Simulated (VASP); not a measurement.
# WSe₂: density of states

WSe₂ in the hexagonal space group P6₃/mmc, with a = 3.298 Å and c = 13.077 Å. A rev-vdW-DF2 calculation by VASP (11 × 11 × 3 k-points). The cell was relaxed with rev-vdW-DF2. Zero is the top of the valence band.

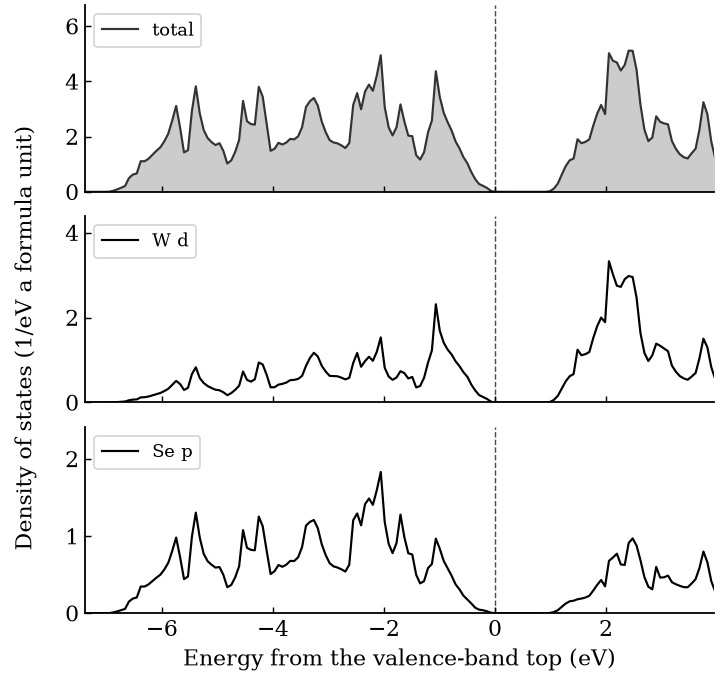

A gap of 0.94 eV parts the filled from the empty states on this mesh. From about −6.9 eV up to zero the filled states follow one another without a break and hold 14 electrons a formula unit; taken together they are a mix of Se p (35 %) and W d (30 %). The uppermost eV alone is mostly W d (about 55 %), then Se p (20 %). The run's other 4 electrons a formula unit lie deeper. In the first eV above the gap the states are mostly W d (about 60 %). Gaps from rev-vdW-DF2 tend to be too small. Shares are parts of the total, and like the curves by orbital they count only what lies inside spheres round the atoms. The run leaves out spin–orbit coupling, which for W splits and shifts bands noticeably.

Run time: 83 s on 4 MPI ranks of AMD EPYC 9R14 (Zen 4), shared host (VASP, SCF and DOS, rev-vdW-DF2, WSe2, 6 atoms, k-mesh 11×11×3, cutoff 400 eV).
